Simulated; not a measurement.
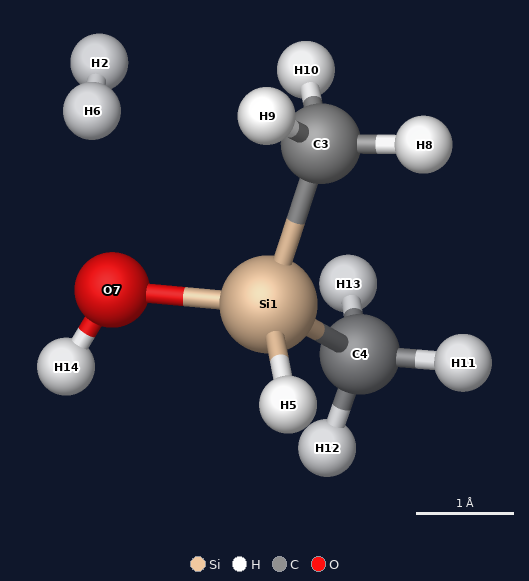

*The structure (ball-and-stick view, seen at a tilt; atoms are numbered from 1 in the order of the input).*

**C2H10OSi: single-point calculation**

- system: C2H10OSi
- method: RKS PBE0-D4/def2-TZVPP

The geometry is the product side of a reaction. The reaction was set up to form Si1–O7 and H2–H6 and to break Si1–H2 and H6–O7 (atoms counted from 1 in the order of the input); sticks are drawn by distance alone. The geometry comes from this level: PBE0-D4/def2-TZVP.

Input file
```yaml
crystal:
  periodic: [false, false, false]
  atoms:
    - {symbol: Si, position_ang: [-0.543527, 0.480011, 0.474418]}
    - {symbol: H, position_ang: [3.098571, -0.964921, -0.673324]}
    - {symbol: C, position_ang: [-0.709767, -1.325489, 0.877639]}
    - {symbol: C, position_ang: [-0.677962, 0.796255, -1.359481]}
    - {symbol: H, position_ang: [-1.609782, 1.267265, 1.165938]}
    - {symbol: H, position_ang: [2.698931, -0.529354, -0.215037]}
    - {symbol: O, position_ang: [0.941042, 0.934271, 1.055566]}
    - {symbol: H, position_ang: [-1.677562, -1.710494, 0.546035]}
    - {symbol: H, position_ang: [-0.627549, -1.492475, 1.953817]}
    - {symbol: H, position_ang: [0.074449, -1.904532, 0.383226]}
    - {symbol: H, position_ang: [-1.657923, 0.485977, -1.733444]}
    - {symbol: H, position_ang: [-0.557541, 1.857616, -1.592646]}
    - {symbol: H, position_ang: [0.087106, 0.240342, -1.907897]}
    - {symbol: H, position_ang: [1.161517, 1.865528, 1.025292]}
basis:
  gaussian: {orbitals: def2-TZVPP}
hamiltonian: {xc: pbe0, dispersion: d4}
output: {orbitals: {seedname: orbitals}}
```

Run on 8 threads of Intel Xeon @ 2.50GHz, 180 GiB of memory available, shared host.

Command:
```bash
dft run in.yaml --threads 8 --pin off --events-out ev --progress --plain --max-ram 19148MiB
```

What the program printed
```
Functional definition: PBE0
  name "PBE0"
  cite "Adamo & Barone, J. Chem. Phys. 110, 6158 (1999) doi:10.1063/1.478522"
  cite "Perdew, Burke & Ernzerhof, Phys. Rev. Lett. 77, 3865 (1996) doi:10.1103/PhysRevLett.77.3865"
  parent pbe
  parameter a = 0.25
  parameter kappa = 0.804
  parameter beta = 0.06672455060314922
  exchange = (1 - a)*pbe_x(kappa = kappa, mu = beta*pi^2/3) + a*exact_x
  correlation = pbe_c(beta = beta)
1392 factors; their error is unknown
mean field evaluation 1: about -12144.3479 eV, gradient 8.0e1 eV
mean field evaluation 2: about -12136.5793 eV, gradient 9.9e1 eV
mean field evaluation 4: about -12156.7616 eV, gradient 4.5e0 eV
mean field evaluation 8: about -12156.8014 eV, gradient 3.0e-2 eV
mean field evaluation 16: about -12156.8151 eV, gradient 2.0e-5 eV
mean field -12156.81513277 eV, -446.7547159440 hartree, gradient 2.0e-5 eV, S^2 0.000000; 0 other end points of the search recorded, 0 dependent functions left out
reference -12156.81516938 eV, -446.7547172896 hartree; 22, 22 occupied and 253, 253 virtual orbitals, 1392 factors
Total energy: -12157.01776011 eV, -446.7621623614 hartree
```

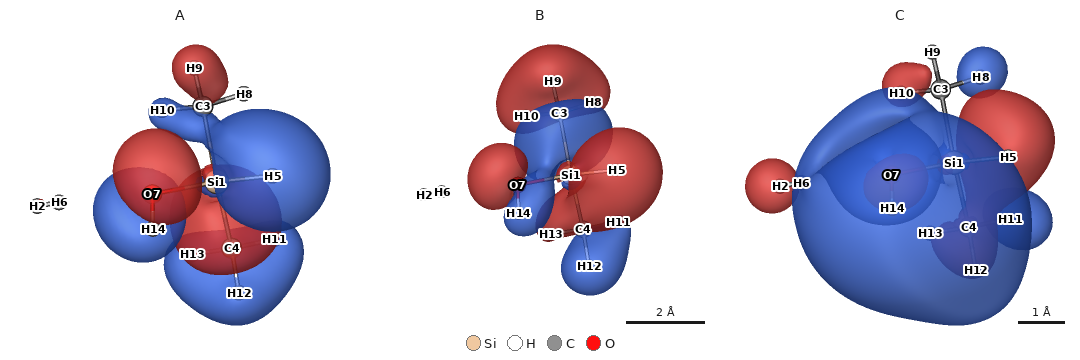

*Three frontier orbitals at ±0.06 Å⁻³ᐟ² (red and blue are the two phases).*

B is the HOMO−1 (−8.62 eV). By Hirshfeld shares it lies mainly on C3 (30 %), Si1 (25 %), H5 (15 %) and O7 (10 %). A is the HOMO (−8.22 eV). It lies mainly on O7 (30 %), C4 (25 %), Si1 (20 %) and H5 (15 %). C is the LUMO (0.70 eV). Its weight (Hirshfeld) is mainly on H14 (35 %), Si1 (25 %) and O7 (15 %). The HOMO–LUMO gap is 8.92 eV between the orbital energies.

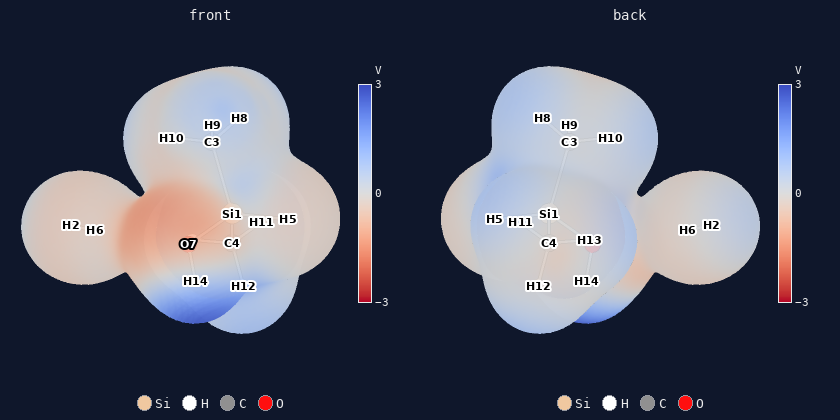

*The electrostatic potential painted on the density surface at 0.002 e/bohr³, seen at a tilt and from behind; the colour scale runs from red (negative) to blue (positive).*

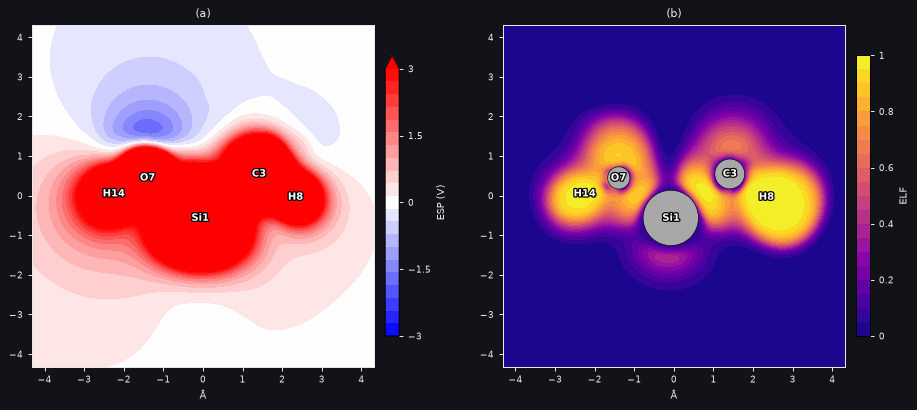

*(a) molecular electrostatic potential; (b) ELF on the plane of atoms Si1, C3 and H8. Grey discs, where drawn, cover atomic cores.*

The section cuts through Si, C, O and H sites. C–Si (1.86 Å): the ELF peaks at about 1 between the atoms (a covalent bond). O–H (0.96 Å): the ELF climbs to about 1 towards the hydrogen, as it does in any bond to H.

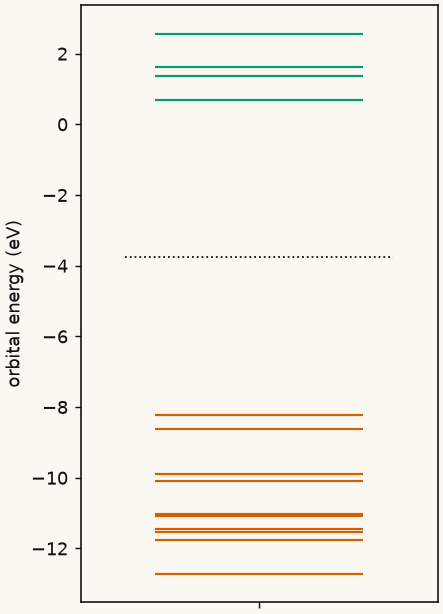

*Orbital energies near the frontier; the dotted line parts filled from empty levels, and levels within 0.02 eV of each other stand side by side.*

Highest filled −8.22 eV, lowest empty 0.70 eV, 8.92 eV apart.

Key numbers

- outcome: converged
- total energy: −12157.0178 eV
- mean-field energy: −12156.8152 eV
- dispersion energy: −0.2026 eV
- SCF solution under orbital rotations: stable
- HOMO: −8.22 eV
- LUMO: 0.70 eV
- wall time: 3.8 s (CPU time 20 s)
- peak memory: 0.66 GiB
